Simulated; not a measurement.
A periodic structure is given below.

```yaml
crystal:
  lattice:
    - [6.36991, 0.00000, 0.00000]
    - [0.00000, 6.36991, 0.00000]
    - [0.00000, 0.00000, 6.36991]
  atoms:
    - { symbol: Cm, position: [0.50000, 0.00000, 0.00000] }
    - { symbol: Bi, position: [0.00000, 0.00000, 0.00000] }
    - { symbol: Cm, position: [0.50000, 0.50000, 0.50000] }
    - { symbol: Bi, position: [0.00000, 0.50000, 0.50000] }
    - { symbol: Cm, position: [0.00000, 0.00000, 0.50000] }
    - { symbol: Bi, position: [0.50000, 0.00000, 0.50000] }
    - { symbol: Cm, position: [0.00000, 0.50000, 0.00000] }
    - { symbol: Bi, position: [0.50000, 0.50000, 0.00000] }
```

### Before looking at a picture, describe the arrangement of atoms.

Formula: CmBi. It belongs to space group Fm-3m (No. 225) and has a face-centred cubic lattice. Among the common structure types it is rock salt (NaCl type). With Z = 4, the cell contains 4 Cm, 4 Bi. The coordination shell of Cm holds six Bi in an octahedral arrangement at 3.18 Å. Bi is surrounded by six Cm in an octahedral arrangement at 3.18 Å. The bonds build a three-dimensional framework.

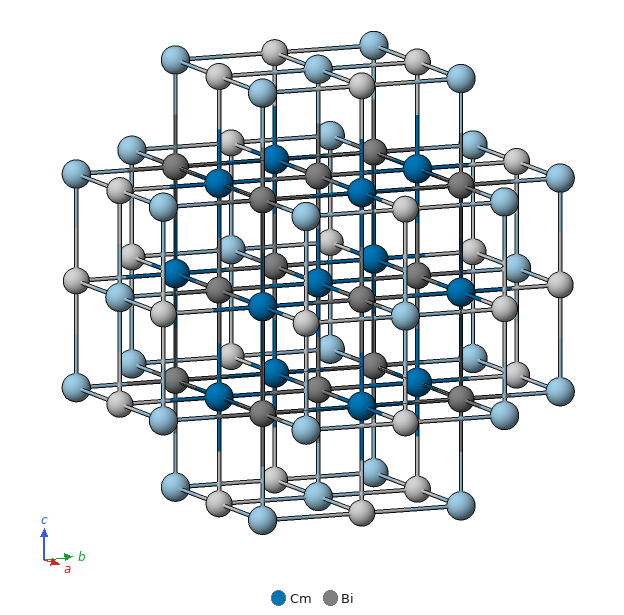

An orthographic ball-and-stick view of the structure, slightly off an axis. The wireframe shows the conventional unit cell. Neighbours across the faces are drawn wherever a bond reaches them, in fainter colours. Colours: curium blue, bismuth grey.

Source of the structure: a structure as deposited in the Crystallography Open Database. The cell was then strained or its atoms displaced on purpose. The program was used for an electronic-structure calculation on it.

The run behind this (2 atoms in its input) needed 1.9 min (wall time) on one thread (processor not recorded). The program was a development build.
